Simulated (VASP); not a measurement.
# Bi2S3 (Bismuthinite): structure and properties in VASP, part 5 of 5

Wanted: the relaxed cell of Bi2S3 (Bismuthinite) and its properties. The start is a cell from a database of measured crystal structures.

VASP 6.6.1, plane waves and PAW; the level of theory is named at each step.

Still holding for the runs below: Spin-orbit coupling is off here; with elements this heavy it splits and shifts levels by tenths of an eV or more.

So far, gap on the k-mesh (eV): step 2 (relaxing cell and atoms (optB86b-vdW)) 1.27; step 5 (total and projected DOS (optB86b-vdW)) 1.23; step 7 (core levels (optB86b-vdW)) 1.27.

### 8. Bands along the symmetry lines (TB-mBJ)

This step: TB-mBJ; plane waves and PAW (Bi_d, S) (VASP 6.6.1).

The mesh alone shows little of the dispersion and can miss band extrema, so KPOINTS_OPT adds a path through the symmetry points after the self-consistent cycle. TB-mBJ is a local potential fitted to gaps: it costs far less than a hybrid but gives no energy.

Contents of INCAR:

```
SYSTEM = Bi2S3
PREC = Accurate
ENCUT = 400
EDIFF = 1E-06
NELM = 150
ISMEAR = 0
SIGMA = 0.05
LREAL = .FALSE.
ALGO = Normal
METAGGA = MBJ
LASPH = .TRUE.
NBANDS = 143
LORBIT = 11
LWAVE = .FALSE.
LCHARG = .FALSE.
KPAR = 2
NCORE = 4
```

Contents of POSCAR:

```
Bi2S3
1.0
   11.2670334056      0.0000000000      0.0000000000
    0.0000000000      3.9934756323      0.0000000000
    0.0000000000      0.0000000000     11.0408940937
Bi S
8 12
Direct
    0.5079666653      0.2500000000      0.1746960804
    0.9920333347      0.7500000000      0.6746960804
    0.0079666653      0.2500000000      0.3253039196
    0.4920333347      0.7500000000      0.8253039196
    0.6647133018      0.7500000000      0.4674614958
    0.8352866982      0.2500000000      0.9674614958
    0.1647133018      0.7500000000      0.0325385042
    0.3352866982      0.2500000000      0.5325385042
    0.6227484775      0.7500000000      0.0569125852
    0.8772515225      0.2500000000      0.5569125852
    0.1227484775      0.7500000000      0.4430874148
    0.3772515225      0.2500000000      0.9430874148
    0.7174425247      0.2500000000      0.3044650375
    0.7825574753      0.7500000000      0.8044650375
    0.2174425247      0.2500000000      0.1955349625
    0.2825574753      0.7500000000      0.6955349625
    0.4499823111      0.7500000000      0.3704192596
    0.0500176889      0.2500000000      0.8704192596
    0.9499823111      0.7500000000      0.1295807404
    0.5500176889      0.2500000000      0.6295807404
```

Contents of KPOINTS:

```
Automatic mesh
0
Gamma
2 6 2
0 0 0
```

Contents of KPOINTS_OPT:

```
Line mode
12
Line-mode
Reciprocal
  0.00000000   0.00000000   0.00000000 GAMMA
  0.00000000   0.50000000   0.00000000 X

  0.00000000   0.50000000   0.00000000 X
  0.00000000   0.50000000   0.50000000 S

  0.00000000   0.50000000   0.50000000 S
  0.00000000   0.00000000   0.50000000 Y

  0.00000000   0.00000000   0.50000000 Y
  0.00000000   0.00000000   0.00000000 GAMMA

  0.00000000   0.00000000   0.00000000 GAMMA
  0.50000000   0.00000000   0.00000000 Z

  0.50000000   0.00000000   0.00000000 Z
  0.50000000   0.50000000   0.00000000 U

  0.50000000   0.50000000   0.00000000 U
  0.50000000   0.50000000   0.50000000 R

  0.50000000   0.50000000   0.50000000 R
  0.50000000   0.00000000   0.50000000 T

  0.50000000   0.00000000   0.50000000 T
  0.50000000   0.00000000   0.00000000 Z

  0.00000000   0.00000000   0.50000000 Y
  0.50000000   0.00000000   0.50000000 T

  0.50000000   0.50000000   0.00000000 U
  0.00000000   0.50000000   0.00000000 X

  0.00000000   0.50000000   0.50000000 S
  0.50000000   0.50000000   0.50000000 R
```

Potentials, in the order of the species: Bi_d and S (PBE family, release 64).

Run with:

```sh
mpirun -np 8 vasp_std
```

The program printed:

```text
[banner, memory and clock lines left out]
running    8 mpi-ranks, on    1 nodes
 distrk:  each k-point on    4 cores,    2 groups
 distr:  one band on    4 cores,    1 groups

 POSCAR found type information on POSCAR BiS
 POSCAR found :  2 types and      20 ions
 [... a notice as in an earlier step ...]

 [... a notice as in an earlier step ...]

 LDA part: xc-table for (None), standard interpolation
 POSCAR, INCAR and KPOINTS ok, starting setup
 FFT: planning ... GRIDC
 FFT: planning ... GRID_SOFT
 FFT: planning ... GRID
 WAVECAR not read
 entering main loop
       N       E                     dE             d eps       ncg     rms          rms(c)
DAV:   1     0.119575592496E+05    0.11958E+05   -0.73787E+04  4584   0.121E+03
DAV:   2     0.102256218955E+05   -0.17319E+04   -0.16271E+04  4720   0.346E+02
DAV:   3     0.993107908335E+04   -0.29454E+03   -0.27617E+03  5512   0.163E+02
DAV:   4     0.991034882657E+04   -0.20730E+02   -0.20316E+02  5528   0.433E+01
DAV:   5     0.990929882755E+04   -0.10500E+01   -0.10489E+01  6088   0.898E+00    0.314E+01
DAV:   6     0.991088496884E+04    0.15861E+01   -0.38361E+01  5554   0.255E+01    0.434E+01
DAV:   7     0.990676323666E+04   -0.41217E+01   -0.84254E+00  5288   0.666E+00    0.635E+01
DAV:   8     0.991628648797E+04    0.95233E+01   -0.86826E+00  4874   0.823E+00    0.236E+01
DAV:   9     0.991783496298E+04    0.15485E+01   -0.43055E+00  4869   0.497E+00    0.207E+01
DAV:  10     0.992257094754E+04    0.47360E+01   -0.84054E-01  5449   0.275E+00    0.105E+01
DAV:  11     0.992264738660E+04    0.76439E-01   -0.46381E-01  4915   0.208E+00    0.157E+01
DAV:  12     0.992134871216E+04   -0.12987E+01   -0.25041E-01  5145   0.108E+00    0.206E+01
DAV:  13     0.991946080718E+04   -0.18879E+01   -0.20827E-01  5346   0.978E-01    0.261E+01
DAV:  14     0.991558892961E+04   -0.38719E+01   -0.15538E+00  5367   0.288E+00    0.488E+01
DAV:  15     0.991481158587E+04   -0.77734E+00   -0.84377E-01  5137   0.198E+00    0.529E+01
DAV:  16     0.991488036568E+04    0.68780E-01   -0.93480E-02  4892   0.833E-01    0.513E+01
DAV:  17     0.991406881711E+04   -0.81155E+00   -0.10229E-01  5441   0.857E-01    0.563E+01
DAV:  18     0.991563131861E+04    0.15625E+01   -0.24455E-01  4723   0.161E+00    0.472E+01
DAV:  19     0.992080445248E+04    0.51731E+01   -0.38784E+00  4847   0.445E+00    0.139E+01
DAV:  20     0.992314372660E+04    0.23393E+01   -0.14628E+00  5136   0.286E+00    0.111E+01
DAV:  21     0.992284232343E+04   -0.30140E+00   -0.19342E-01  4821   0.114E+00    0.144E+01
DAV:  22     0.992340976993E+04    0.56745E+00   -0.77777E-02  4960   0.763E-01    0.118E+01
DAV:  23     0.992351655185E+04    0.10678E+00   -0.39559E-02  4968   0.504E-01    0.127E+01
DAV:  24     0.992409956467E+04    0.58301E+00   -0.16452E-02  5232   0.350E-01    0.104E+01
DAV:  25     0.992441029549E+04    0.31073E+00   -0.15133E-02  5128   0.261E-01    0.102E+01
DAV:  26     0.992434561406E+04   -0.64681E-01   -0.86790E-03  4876   0.315E-01    0.110E+01
DAV:  27     0.992311837555E+04   -0.12272E+01   -0.15095E-01  5413   0.952E-01    0.152E+01
DAV:  28     0.992201788436E+04   -0.11005E+01   -0.19604E-01  4969   0.885E-01    0.161E+01
DAV:  29     0.992196998427E+04   -0.47900E-01   -0.20068E-02  5344   0.451E-01    0.156E+01
DAV:  30     0.992142047078E+04   -0.54951E+00   -0.27167E-02  5456   0.494E-01    0.182E+01
[...]
DAV:  70     0.992454651230E+04    0.82664E-03   -0.43970E-08  2561   0.873E-04    0.354E-03
DAV:  71     0.992454706769E+04    0.55539E-03   -0.97720E-08  2561   0.735E-04    0.314E-03
DAV:  72     0.992454763525E+04    0.56756E-03   -0.32953E-08  2561   0.576E-04    0.143E-03
DAV:  73     0.992454797480E+04    0.33955E-03   -0.23723E-08  2547   0.433E-04    0.431E-04
DAV:  74     0.992454795009E+04   -0.24713E-04   -0.69989E-09  2540   0.285E-04    0.799E-04
DAV:  75     0.992454800104E+04    0.50948E-04   -0.23011E-09  2540   0.177E-04    0.307E-04
DAV:  76     0.992454810057E+04    0.99535E-04   -0.19579E-09  2519   0.121E-04    0.318E-04
DAV:  77     0.992454809293E+04   -0.76360E-05   -0.62939E-10  2519   0.889E-05    0.116E-04
DAV:  78     0.992454805601E+04   -0.36923E-04   -0.43101E-10  2519   0.588E-05    0.855E-05
DAV:  79     0.992454805223E+04   -0.37852E-05   -0.18604E-10  2519   0.466E-05    0.353E-05
DAV:  80     0.992454804010E+04   -0.12131E-04   -0.99739E-11  2512   0.322E-05    0.574E-05
DAV:  81     0.992454804026E+04    0.16112E-06   -0.68836E-11  2491   0.274E-05
   1 F= 0.99245480E+04 E0= 0.99245480E+04  d E =-.127025E-18
 Start KPOINTS_OPT (optional k-point list driver)
k-point batch [1-16\144]
       N       E                     dE             ncg
DAV:   1     0.108362555493E+05   -0.38750E+05     4624
DAV:   2    -0.173876393881E+05   -0.28224E+05     4760
DAV:   3    -0.221893352191E+05   -0.48017E+04     5400
DAV:   4    -0.225046424658E+05   -0.31531E+03     5448
DAV:   5    -0.225248813762E+05   -0.20239E+02     7096
DAV:   6    -0.225253170637E+05   -0.43569E+00     7096
DAV:   7    -0.225253356395E+05   -0.18576E-01     7280
DAV:   8    -0.225253366457E+05   -0.10062E-02     7064
DAV:   9    -0.225253367110E+05   -0.65353E-04     6336
DAV:  10    -0.225253367151E+05   -0.41065E-05     4360
DAV:  11    -0.225253367156E+05   -0.44924E-06     3104
[...]
k-point batch [129-144\144]
       N       E                     dE             ncg
DAV:   1     0.103802926608E+05   -0.67927E+05     4592
DAV:   2    -0.177850121563E+05   -0.28165E+05     4824
DAV:   3    -0.224444464127E+05   -0.46594E+04     5416
DAV:   4    -0.227361464965E+05   -0.29170E+03     5448
DAV:   5    -0.227545932415E+05   -0.18447E+02     7112
DAV:   6    -0.227550055443E+05   -0.41230E+00     7048
DAV:   7    -0.227550258779E+05   -0.20334E-01     7240
DAV:   8    -0.227550270555E+05   -0.11775E-02     7072
DAV:   9    -0.227550271323E+05   -0.76792E-04     6536
DAV:  10    -0.227550271371E+05   -0.47938E-05     4592
DAV:  11    -0.227550271375E+05   -0.48502E-06     3112
```

Elapsed: 35 min, on 8 MPI ranks of AMD EPYC 7R43, shared host; peak memory 3.4 GiB; 4.6 h of CPU time.

From OUTCAR (step 8):

```text
   NELECT =     192.0000    total number of electrons

 E-fermi :   5.5910

 k-point     1 :       0.0000    0.0000    0.0000
  band No.  band energies     occupation
    ...
     92       4.9366      2.00000
     93       5.0933      2.00000
     94       5.1062      2.00000
     95       5.1269      2.00000
     96       5.2309      2.00000
     97       7.1661      0.00000
     98       7.6176      0.00000
     99       7.6811      0.00000
    100       8.0554      0.00000
    101       8.2013      0.00000
    ...

  Total     -526.0805918   -525.4884050   -526.4988666      0.0000000     -0.0000000      0.0000000
  in kB    -1696.6724098  -1694.7625370  -1698.0213957      0.0000000     -0.0000000      0.0000000
  external PRESSURE =   -1696.4854475 kB  Pullay stress =       0.0000000 kB

 POSITION                                       TOTAL-FORCE (eV/Angst)
 -----------------------------------------------------------------------------------
      5.72328      0.99837      1.92880         0.692569     -0.000000     -0.175055
     11.17727      2.99511      7.44925        -0.692569     -0.000000     -0.175055
      0.08976      0.99837      3.59165         0.692569     -0.000000      0.175055
      5.54376      2.99511      9.11209        -0.692569     -0.000000      0.175055
      7.48935      2.99511      5.16119        -0.491166     -0.000000     -0.574758
      9.41120      0.99837     10.68164         0.491166     -0.000000     -0.574758
      1.85583      2.99511      0.35925        -0.491166      0.000000      0.574758
      3.77769      0.99837      5.87970         0.491166     -0.000000      0.574758
      7.01653      2.99511      0.62837        -0.492433     -0.000000     -0.140230
      9.88402      0.99837      6.14881         0.492433      0.000000     -0.140230
      1.38301      2.99511      4.89208        -0.492433     -0.000000      0.140230
      4.25051      0.99837     10.41253         0.492433     -0.000000      0.140230
      8.08345      0.99837      3.36157        -0.419277      0.000000      0.475688
      8.81710      2.99511      8.88201         0.419277     -0.000000      0.475688
      2.44993      0.99837      2.15888        -0.419277     -0.000000     -0.475688
      3.18358      2.99511      7.67933         0.419277     -0.000000     -0.475688
      5.06997      2.99511      4.08976         0.544641     -0.000000      0.212042
      0.56355      0.99837      9.61021        -0.544641     -0.000000      0.212042
     10.70348      2.99511      1.43069         0.544641     -0.000000     -0.212042
      6.19707      0.99837      6.95113        -0.544641      0.000000     -0.212042
 -----------------------------------------------------------------------------------
    total drift:                               -0.000000     -0.000000      0.000000

  FREE ENERGIE OF THE ION-ELECTRON SYSTEM (eV)
  ---------------------------------------------------
  free  energy   TOTEN  =      9924.5480402571 eV

  energy  without entropy=     9924.5480402571  energy(sigma->0) =     9924.54804026

[... 9 parts as in an earlier step ...]

[... 8 further parts left out ...]
```

This functional is a potential without an energy, so its energies, forces and stress mean nothing and are not read.

This step gave:

```yaml
electronic_steps: 81
bands: 143
fermi_energy: 5.591 eV
least_gap_on_mesh_and_path: 1.844 eV
least_direct_gap_on_mesh_and_path: 1.925 eV
valence_top_at_k: 0.3182, 0, 0
least_direct_gap_at_k: 0, 0, 0.09091
```

Electronic bands along the path, in eV, zero at the valence-band top; v1 is the highest filled band, c1 the lowest empty one:

```
    point     v4     v3     v2     v1    c1    c2    c3    c4
        Γ  -0.23  -0.22  -0.20  -0.09  1.84  2.30  2.36  2.73
        X  -0.55  -0.55  -0.23  -0.23  2.62  2.62  2.74  2.74
        S  -0.63  -0.63  -0.44  -0.44  2.40  2.40  2.64  2.64
        Y  -0.36  -0.36  -0.18  -0.18  2.13  2.13  2.80  2.80
        Γ  -0.23  -0.22  -0.20  -0.09  1.84  2.30  2.36  2.73
        Z  -0.32  -0.32  -0.04  -0.04  2.29  2.29  2.41  2.41
        U  -0.37  -0.37  -0.37  -0.37  2.85  2.85  2.85  2.85
        R  -0.67  -0.67  -0.67  -0.67  2.65  2.65  2.65  2.65
        T  -0.27  -0.27  -0.25  -0.25  2.23  2.23  2.80  2.80
        Z  -0.32  -0.32  -0.04  -0.04  2.29  2.29  2.41  2.41
jump to Y  -0.36  -0.36  -0.18  -0.18  2.13  2.13  2.80  2.80
        T  -0.27  -0.27  -0.25  -0.25  2.23  2.23  2.80  2.80
jump to U  -0.37  -0.37  -0.37  -0.37  2.85  2.85  2.85  2.85
        X  -0.55  -0.55  -0.23  -0.23  2.62  2.62  2.74  2.74
jump to S  -0.63  -0.63  -0.44  -0.44  2.40  2.40  2.64  2.64
        R  -0.67  -0.67  -0.67  -0.67  2.65  2.65  2.65  2.65
```

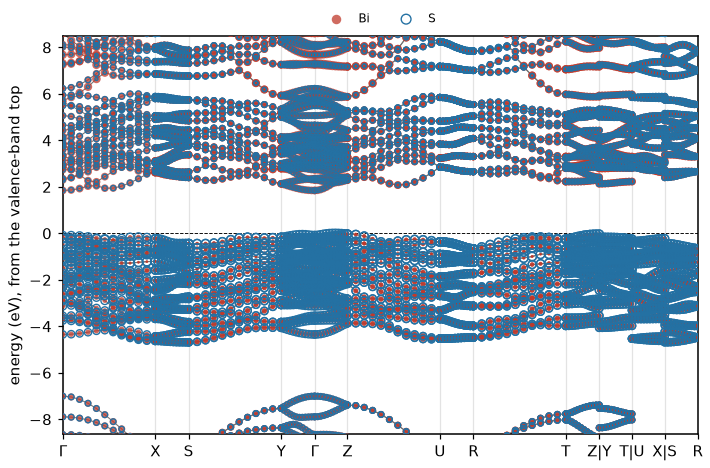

Electronic bands along the path; dots are coloured as in the legend, and their area grows with the weight.

The gap moves by +0.61 eV against optB86b-vdW.

### 9. Results

| Item | Value |
| --- | --- |
| relaxed volume | 24.84 Å³/atom |
| relaxed conventional cell a, b, c | 11.267, 3.993, 11.041 Å |
| space group after relaxing, within 0.02 Å | Pnma (No. 62) |
| band gap | 1.23 eV, indirect (least direct gap of that run 1.30 eV) |
| gap among the points of the DOS mesh alone, an upper bound | 1.23 eV |
| strongest peak of ε2, mean over directions | 2.82 eV |
| ε1 at zero frequency, no local fields, mean | 16.0 |
| shallowest level of the frozen cores | Bi1 5p, 90.9 eV deep |
| band gap (TB-mBJ) | 1.84 eV, indirect (least direct gap of that run 1.92 eV) |

In words: With optB86b-vdW, Bi2S3 (Bismuthinite) relaxes to 24.84 Å³/atom in space group Pnma (held by the symmetry of the run) and has an indirect gap of 1.23 eV. Against the listed cell the volume lies -1.0 % (a -0.3 %, b +0.3 %, c -1.0 %). Bands along the symmetry lines (optB86b-vdW): On this path the gap is indirect, 1.23 eV, with the valence top between Γ and Z and the conduction bottom at Γ. The least direct gap is 1.30 eV. Bands along the symmetry lines (TB-mBJ): The path shows an indirect gap of 1.84 eV (valence top between Γ and Z, conduction bottom at Γ). The least direct gap is 1.92 eV. The other levels ran on the cell relaxed with optB86b-vdW, and without spin-orbit coupling unless named. Experiment finds a gap of 1.29 eV (arxiv:1508.01635); the computed 1.23 eV is not graded against it, since it lacks spin-orbit coupling or the sample's magnetic order. Spin-orbit coupling is left out, and with elements this heavy it would split and shift bands near the edges, and it can change the kind of a small gap. No search among competing phases was made, and a listed structure need not be the one stable at ambient conditions. All values are for a static lattice at zero temperature.

[Lines on the potential files, build, host, timing and source positions are cut from VASP's logs without a mark.]

[Logs are printed without paths, hosts, clocks, repeated set-up lines and the standing remarks that a program may print on its own settings, such as how far it seeks lower states.]

[Hosts, paths, dates, database ids (printed as entryN), source tags and the programs' standing remarks are cut or masked in the printed files.]

[A measured line is paired with the nearest computed mode of its activity, which favours agreement.]

[In band tables of VASP the shares of atoms and orbitals are scaled to a sum of 1 inside the atoms' spheres.]
